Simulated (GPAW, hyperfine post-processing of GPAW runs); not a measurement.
# Reading the 209Bi spectrum of MnBiSe2I

Calculated values: DFT, revPBE+U, plane-wave PAW, GPAW setups, collinear spin, scalar-relativistic (GPAW), contact and point-dipole shifts scaled to 298 K with Θ = 0 K (a pure Curie law); spin-only moments, above the ordering temperature.

```
Bi I Se Mn
1.0
     6.76831   -2.06678    0.00000
     6.76831    2.06678    0.00000
    -0.33021    0.00000   10.15310
Bi I Se Mn
2 2 4 2
Direct
  0.21098 0.21098 0.81095
  0.78902 0.78902 0.18905
  0.13461 0.13461 0.42949
  0.86539 0.86539 0.57051
  0.13460 0.13460 0.05790
  0.42954 0.42954 0.24334
  0.86540 0.86540 0.94210
  0.57046 0.57046 0.75666
  0.50000 0.50000 0.50000
  0.50000 0.50000 0.00000
```

209Bi MAS at 7.05 T (49.1 MHz), 40 kHz, 298 K; contact and dipolar shift alone, no orbital or quadrupolar part; lines under 1.5 % of the strongest are left out. Lines of the NMR spectrum (strongest = 100):

| position (ppm) | intensity |
| --- | --- |
| 16666.7 | 9.4 |
| 17481.6 | 100 |
| 18296.5 | 7.2 |
| 19111.4 | 1.8 |

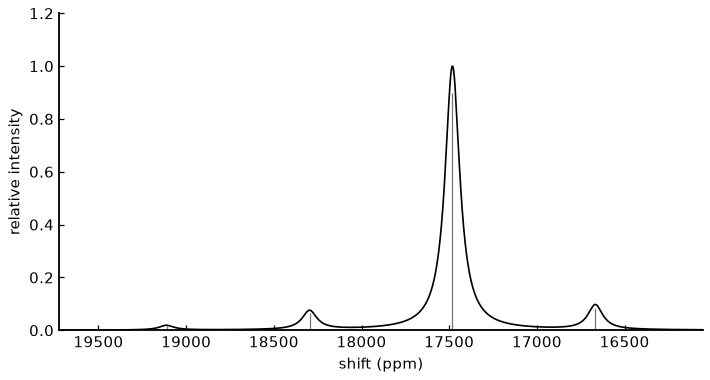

The NMR spectrum, broadened with Lorentzians of width 102 ppm; bars mark the lines.

Q: Find the isotropic shifts among the lines and assign them to the Bi sites.

Sidebands are spaced by 815 ppm (the spinning rate over the resonance of 49.1 MHz). An isotropic line need not be the tallest: it is the area-weighted centre of its own family of sidebands, and the one that stays put when the rate is changed. Isotropic shifts: 17482 ppm for atom 1 and the 1 atom equivalent to it (7 Mn through links of 91 to 94° (6), 113° (2) and 167° (2)), reduced anisotropy 866 ppm.

Measured cost: 3.9 min on 4 MPI ranks of Arm Neoverse V1, shared host (GPAW, SCF, revPBE+U, spin-polarised, MnBiSe2I, 10 atoms, k-mesh 5×5×2, cutoff 500 eV).

[Logs are printed without paths, hosts, clocks, repeated set-up lines and the standing remarks that a program may print on its own settings, such as how far it seeks lower states.]

[Hosts, paths, dates, database ids (printed as entryN), source tags and the programs' standing remarks are cut or masked in the printed files.]
